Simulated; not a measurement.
# How much light InS reflects

InS in the orthorhombic space group Pnnm, with a = 4.443 Å, b = 10.642 Å and c = 3.940 Å. The response was computed with PBEsol, for independent particles, on a mesh of 6 × 4 × 8 k-points with the bands interpolated in between, with Gaussian lines of 0.17 eV full width. The curve follows from the dielectric function for the field along the crystal's 10.64 Å period.

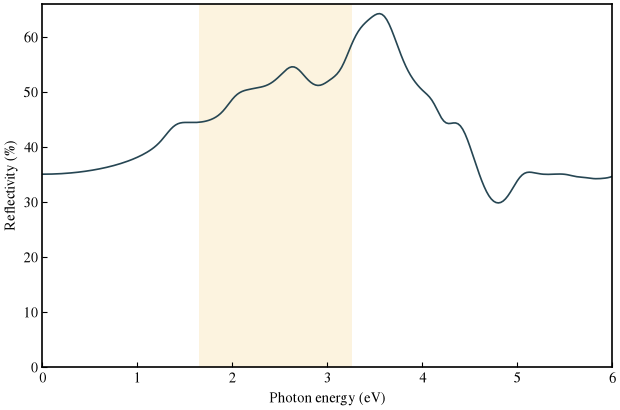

At normal incidence a surface in air reflects 38.1 % of light of 1.0 eV. In the range shown reflectivity peaks at 3.5 eV with 64 %. Visible light is shaded.

Local fields are left out. The smallest gap of all, 0.59 eV, is indirect; the weak absorption that sets in there needs phonons and is missing here. PBEsol as a rule gives too small gaps, so direct absorption probably starts at a higher energy in the real crystal. Spin–orbit coupling, sizeable for In, isn't included.

The run (SCF, optical response and bands, PBEsol, InS, 8 atoms, k-mesh 5×2×6, cutoff 420 eV, dense mesh 6×4×8) took 84 s on 4 threads of Arm Neoverse V2, shared host.
